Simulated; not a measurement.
# Angle-resolved view of monolayer Nb2CS2

Aim: the bands that angle-resolved photoemission would see on monolayer Nb2CS2, and the vacuum level.

Method: DFT, LDA, plane-wave PAW, default files, scalar-relativistic.

## (1) The structure

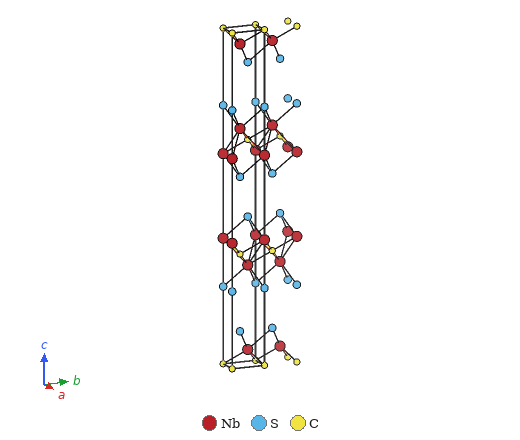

Start, viewed slightly off an axis; niobium red, sulfur blue, carbon yellow. 1×2×1 cells are drawn. This picture shows the conventional cell, with its axes. Bonds to atoms that aren't drawn are left out. Some periodic images of atoms are drawn too.

## (2) The crystal that the slab is cut from

The crystal itself, as given and without relaxation, is the reference for what the surface changes.

File input.yaml:

```yaml
crystal:
  lattice:
    - [1.637, 0.9451223907, 8.4883333333]
    - [-1.637, 0.9451223907, 8.4883333333]
    - [0.0, -1.8902447813, 8.4883333333]
  atoms:
    - { symbol: Nb, position: [0.626, 0.626, 0.626] }
    - { symbol: Nb, position: [0.374, 0.374, 0.374] }
    - { symbol: S, position: [0.77, 0.77, 0.77] }
    - { symbol: S, position: [0.23, 0.23, 0.23] }
    - { symbol: C, position: [0.0, 0.0, 0.0] }
kpoints:
  mp_grid: { grid: [10, 10, 10] }
scf:
  occupations: { method: fermi_dirac, width: 0.02 }
  n_extra_bands: 12
hamiltonian:
  xc: lda
  pseudopotentials: { kind: paw }
output:
  forces: true
  stress: true
  efg: { contact_densities: true }
  dos:
    projected: true
    de: 0.05
    e_range: [-30, 12]
    nscf_kmesh: { grid: [14, 14, 14] }
```

Run with:

```sh
dft run input.yaml --threads 2 --pin off --max-ram 4096MiB --backend cpu --events-out ev --progress --plain --runs-dir out
```

Numbers of over 12 decimals in the logs are rounded to 6 here.

The program printed:

```text
basis.fft_grid_basis auto: the FFT boxes are laid along the combinations [[1, 0, -1], [0, 1, -1], [0, 0, 1]] of the cell's own vectors, 3.274, 3.274 and 8.696 Å long. The dense box has 24×24×60 points. Along the cell's own vectors, as sized, it would have 60×60×60, 6.25 times as many. Of the 12 symmetry operations that the crystal satisfies within crystal.symmetry.tolerance (time reversal apart; of a slab, those that [...]
scf.n_extra_bands = 12 over 21 filled bands (N_el = 42.0): the run solves 33 bands
Nb: output.efg is read without spin–orbit coupling, which moves field gradients at and beside such atoms by some per cent and up to a factor of two; PAW files take it under magnetization.noncollinear and magnetization.spin_orbit
Engine: dft, aarch64-unknown-linux-gnu
Pseudopotentials: kind: paw
Pseudopotential: Nb, paw, valence charge 13, recommended cutoff 420 eV (normal), Nb.paw
Pseudopotential: S, paw, valence charge 6, recommended cutoff 420 eV (normal), S.paw
Pseudopotential: C, paw, valence charge 4, recommended cutoff 420 eV (normal), C.paw
Functional definition: SPW92
  exchange = slater_x
  correlation = pw_c
Crystal: 5 atoms, lattice volume = 78.797 Å³
Basis set: ecut = 420 eV, 1565 PW (Γ), FFT grids on a1−a3, a2−a3, a3
Bands: 33, of which v1, the nominal top of the filled ones, is band 21 counted from 1 (20 counted from 0)
Symmetry: 12 space group operations
Space group: R-3m (ITA 166), of the structure as read, at distance tolerance 4.3e-5 Å
k-points: 116 of 1000
Non-local potential: Nb, projectors of the file, l = 0: 3, l = 1: 2, l = 2: 2, l = 3: 1
Non-local potential: S, projectors of the file, l = 0: 2, l = 1: 2, l = 2: 2
Non-local potential: C, projectors of the file, l = 0: 2, l = 1: 2, l = 2: 1
PAW form: soft (Blöchl's): semilocal exchange-correlation on the pseudo side does not see the compensation charge
PAW frozen core: Nb, regenerated for the run's functional, and the local potential with it (the file was generated under x = pbe(κ = 0.804, μ = 0.219515), c = pbe(β = 0.066725))
PAW frozen core: S, regenerated for the run's functional, and the local potential with it (the file was generated under x = pbe(κ = 0.804, μ = 0.219515), c = pbe(β = 0.066725))
PAW frozen core: C, regenerated for the run's functional, and the local potential with it (the file was generated under x = pbe(κ = 0.804, μ = 0.219515), c = pbe(β = 0.066725))
PAW one-centre angular grid: Nb, 590 points (default); XC on 64 Gauss nodes
PAW one-centre angular grid: S, 110 points (default); XC on 64 Gauss nodes
PAW one-centre angular grid: C, 110 points (default); XC on 64 Gauss nodes
Initial density: superposition of atomic densities (neutral atoms: chi_scale 0, normalization atom), corrected by the library's trained network
Initial wavefunctions: pseudopotential atomic-orbital guess
Functional: x = slater, c = lda
SCF iter   1: F=—  HF=-10871.635353 eV  |F-HF|=—  |Δ(HF+E_count)|=         —  Δρ=7.55e-3  dr2=5.60e-2  ethr=1.77e-3  ⟨swp⟩=6.1  Hψ=18133  notcnv=0  defer=198
preconditioner: auto → LDOS  [metal: Δε(μ)=0.007 eV  Ē_g=10.233 eV  σ=0.020 eV  W_gap=0.09  n_scr=24 (ndim 8)  ℏωp=21.3 eV  f_vac=0.034  D(μ)=2.31/eV (n_scr^D=18)  β→1.0]
SCF iter   2: F=—  HF=-10871.628441 eV  |F-HF|=—  |Δ(HF+E_count)|=   6.91e-3  Δρ=1.29e-3  dr2=1.02e-3  ethr=1.33e-4  ⟨swp⟩=2.1  Hψ=5702  notcnv=0  defer=540
SCF iter   3: F=—  HF=-10871.628167 eV  |F-HF|=—  |Δ(HF+E_count)|=   2.74e-4  Δρ=4.99e-4  dr2=2.54e-4  ethr=2.44e-6  ⟨swp⟩=2.0  Hψ=6554  notcnv=0  defer=540
SCF iter   4: F=—  HF=-10871.628088 eV  |F-HF|=—  |Δ(HF+E_count)|=   7.88e-5  Δρ=1.16e-4  dr2=1.96e-5  ethr=6.05e-7  ⟨swp⟩=3.0  Hψ=6437  notcnv=0  defer=540
SCF iter   5: F=—  HF=-10871.628085 eV  |F-HF|=—  |Δ(HF+E_count)|=   3.72e-6  Δρ=2.89e-5  dr2=7.19e-7  ethr=4.68e-8  ⟨swp⟩=2.0  Hψ=4494  notcnv=0  defer=540
SCF iter   6: F=-10871.628084 eV  HF=-10871.628084 eV  |F-HF|=4.29e-9  |Δ(HF+E_count)|=   1.58e-7  Δρ=5.50e-6  dr2=1.38e-8  ethr=2.38e-10  ⟨swp⟩=12.1  Hψ=19372  notcnv=0
SCF 1 converged in 6 iterations: F = -10871.628084 eV  dr2 = 1.38e-8
  greatest PAW one-centre occupation: 0.997 electrons in one spin orbital (limit 2), on the Nb atom at site 1 (counted from 0), in its partial waves of l = 0
NSCF: frozen V_eff on 288 k-points
SCF converged after 6 iterations
Free energy (F): -10871.628084 eV
Harris-Foulkes:  -10871.628084 eV  (|F-HF|=4.29e-9)
Internal energy: -10871.624622 eV  (E = F + TS)
E sigma→0 (E₀):  -10871.626353 eV
Entropy (-TS):   -0.003462 eV (-0.692 meV/atom)
Fermi energy:    11.893177 eV
--- Per-component energies (eV) ---
  E_band       = -234.291128
  E_kinetic    = 1105.989093
  E_local      = -4009.397934  (includes V_loc(G=0)·N_el)
  E_nonlocal   = 332.579941
  E_hartree    = 1621.694138
  E_xc         = -595.025077
  E_vxc        = -667.759366  (∫ρ·V_xc dr)
  E_paw        = -7158.599100  (= ΣΔE_a)
  E_vpaw       = -239.086899  (= ΣTr[D̂ρ^β])
  E_aug_tail   = 0.000019  (compensation charges beyond the density's cutoff)
  E_ewald      = -2170.086319
  E_core_change = 1.220616  (= ΣΔE_core)
  E_smearing   = -0.003462  (= −TS)
  E_closure    = 0.000000  (closes the sum)
  Σ components = -10871.628084   (vs F -10871.628084, Δ=0.00e0)
--- Forces (eV/Å), atoms counted from 1 ---
  atom   1  Nb    -0.00000000    -0.00000000    -3.25544174
  atom   2  Nb     0.00000000     0.00000000     3.25544174
  atom   3  S     -0.00000000     0.00000000     0.62559305
  atom   4  S      0.00000000    -0.00000000    -0.62559305
  atom   5  C      0.00000000     0.00000000     0.00000000
  max |Σ_I F_I| component: 1.11e-16 eV/Å
--- Stress (GPa, compression-positive) ---
        3.512410       0.000000      -0.000000
        0.000000       3.512410       0.000000
       -0.000000       0.000000      18.875163
  P = ⅓ Tr σ = 8.6333 GPa (86.333 kbar)
--- PAW observables at the nuclei: V_zz in 10²¹ V/m², potentials from the cell's mean, atoms counted from 1 ---
  atom   1  Nb V_zz =    -3.307672   η = 0.0000   by run symmetry: allowed
            electrostatic potential = -6138.307662 V   contact ρ = 538576.411908 e/Å³
  atom   2  Nb V_zz =    -3.307672   η = 0.0000   by run symmetry: allowed
            electrostatic potential = -6138.307662 V   contact ρ = 538576.411908 e/Å³
  atom   3  S  V_zz =    -5.055601   η = 0.0000   by run symmetry: allowed
            electrostatic potential = -1638.972440 V   contact ρ = 19607.484244 e/Å³
  atom   4  S  V_zz =    -5.055601   η = 0.0000   by run symmetry: allowed
            electrostatic potential = -1638.972440 V   contact ρ = 19607.484244 e/Å³
  atom   5  C  V_zz =    +0.185334   η = 0.0000   by run symmetry: allowed
            electrostatic potential = -420.072687 V   contact ρ = 853.169819 e/Å³
--- Band table (eV; the first three rows and the last of 116) ---
  k-point 0: bands = [... 17 lower, 10.6209, 10.6209, 11.1056, 12.0597, 12.0597, 12.5090, 14.1375, 14.1375, ... 8 higher]
  k-point 1: bands = [... 17 lower, 10.1211, 10.3280, 11.1895, 11.5061, 12.1905, 12.7809, 14.1616, 14.3725, ... 8 higher]
  k-point 2: bands = [... 17 lower, 9.7461, 10.3883, 10.5696, 10.9143, 12.3104, 13.0518, 14.4054, 14.8874, ... 8 higher]
  k-point 115: bands = [... 17 lower, 9.9930, 10.6206, 10.6206, 12.0052, 12.0052, 12.7804, 14.1390, 14.1390, ... 8 higher]
```

Elapsed: 22 s, on 2 threads of Arm Neoverse V1, shared host; peak memory 0.58 GiB.

Numbers from this step:

- free energy: -10871.6281 eV
- energy at zero smearing: -10871.6264 eV
- smearing term TS: 0.003462 eV
- Fermi energy: 11.89 eV
- symmetry operations: 12
- pressure: 8.633 GPa
- zero of energy: Fermi level
- share of occupied states in no projected shell: 0.0078 of the occupied states in the window
- DOS at the Fermi level: 1.200 states/eV/cell

This run's widths, added to any smearing of the DOS itself: Gaussian 0.35 eV, Lorentzian 0.05 eV. The intensity by binding energy, zero at the Fermi level; values in % of the maximum within 13 eV:

```csv
binding energy (eV),150 eV,400 eV,1486.7 eV,9251.7 eV
0,9.24,10.2,5.07,0.837
2,84.6,74.7,35.2,8.02
4,55.2,58.4,29.4,5.76
6,23.5,27.7,16.3,7.04
8,0.262,0.264,0.162,0.0850
10,0.789,0.664,0.468,0.334
12,70.6,71.6,72.2,72.1
14,1.08,0.988,1.04,1.25
```

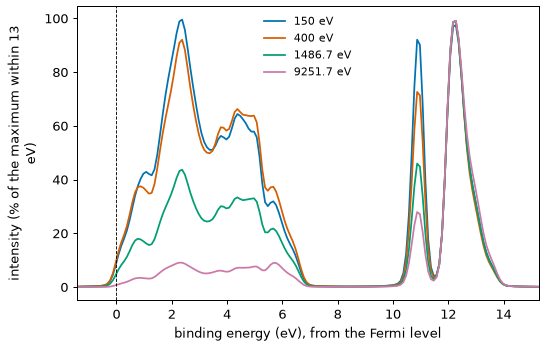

Intensity against binding energy.

Maxima picked by a test of local sharpness, so broad peaks and shoulders can be missing; peaks within 0.45 eV of a curve's cut are left out. Valence peaks, by row:

```csv
photon energy (eV),binding energy (eV),height (% of the maximum within 13 eV),main shell,its share (%)
150,12.25,98.41,S 3s,88.61
150,10.9,94.44,C 2s,75.59
150,5.65,32.05,S 3p,38.08
150,4.4,64.5,S 3p,62.93
150,3.8,56.37,S 3p,63.13
150,2.35,100,S 3p,78.61
150,1.05,42.94,S 3p,81.16
400,12.25,100,S 3s,79.52
400,10.9,74.57,C 2s,50.17
400,5.65,37.58,Nb 4d,67.8
400,4.35,66.4,Nb 4d,58.5
400,3.8,59.79,Nb 4d,59.78
400,2.35,92.43,S 3p,50.32
400,0.85,37.59,Nb 4d,48.59
1487,12.25,100,S 3s,87.74
1487,10.9,47.1,C 2s,38.58
1487,5.65,21.89,Nb 4d,67.56
1487,4.95,33.11,Nb 4d,72.51
1487,4.35,33.46,Nb 4d,67.4
1487,3.8,30.24,Nb 4d,68.61
1487,2.35,43.9,Nb 4d,55.54
1487,0.8,18.03,Nb 4d,61.43
9252,12.25,100,S 3s,95.36
9252,10.9,28.57,S 3s,48.69
9252,5.7,9.107,S 3s,39.61
9252,5,7.732,Nb 4d,37.95
9252,3.75,6.176,Nb 4d,40.73
9252,2.3,9.153,S 3s,35.25
```

Recipe: projected DOS times atomic cross section and asymmetry factor (linear light, 10° from the polarisation), occupied states only, Fermi edge at 300 K, a Lorentzian width of 0.05 eV growing by 0 eV per eV of binding energy, and a resolution of 0.35 eV. Curves are cut 10 eV under the photon energy, above any shell that the free atom's threshold puts out of reach, or at the lower edge of the window: 15.3 eV at 150 eV, 15.3 eV at 400 eV, 15.3 eV at 1486.7 eV and 15.3 eV at 9251.7 eV. Matrix elements of the solid and inelastic losses aren't modelled, nor non-dipole terms, which matter above 3 keV.

Share of each shell in the spectrum's area (%), by photon energy:

```csv
shell,150 eV,400 eV,1486.7 eV,9251.7 eV
Nb 5s,0.8,0.8,2.2,10.6
Nb 4d,15.1,43.5,41.0,9.3
S 3s,21.4,20.1,36.0,72.3
S 3p,48.4,29.6,16.3,4.0
C 2s,9.1,4.9,3.9,3.0
C 2p,5.2,0.9,0.1,0.0
```

Cross sections used, in Mb an electron:

```csv
shell,150 eV,400 eV,1486.7 eV,9251.7 eV
Nb 5s,0.0080,0.0019,2.0e-4,5.1e-6
Nb 4d,0.044,0.017,6.5e-4,1.1e-6
S 3s,0.067,0.013,9.8e-4,1.0e-5
S 3p,0.071,0.0092,2.5e-4,5.0e-7
C 2s,0.084,0.0095,3.1e-4,1.3e-6
C 2p,0.024,0.0010,9.8e-6,6.5e-9
```

The DOS rests on a finite mesh, so a small value at the Fermi level is uncertain. At the Fermi level the DOS is 1.20 states/eV a cell, and on the broadened curves Nb 4d holds 50 % of the total there.

[end of part 1 of 4]

[Logs are printed without paths, hosts, clocks, repeated set-up lines and the standing remarks that a program may print on its own settings, such as how far it seeks lower states.]

[Hosts, paths, dates, database ids (printed as entryN), source tags and the programs' standing remarks are cut or masked in the printed files.]

[Maps of the electrostatic potential energy from the program leave out the sawtooth potential of an applied field or a dipole correction, so their vacuum need not be flat; work functions include it.]
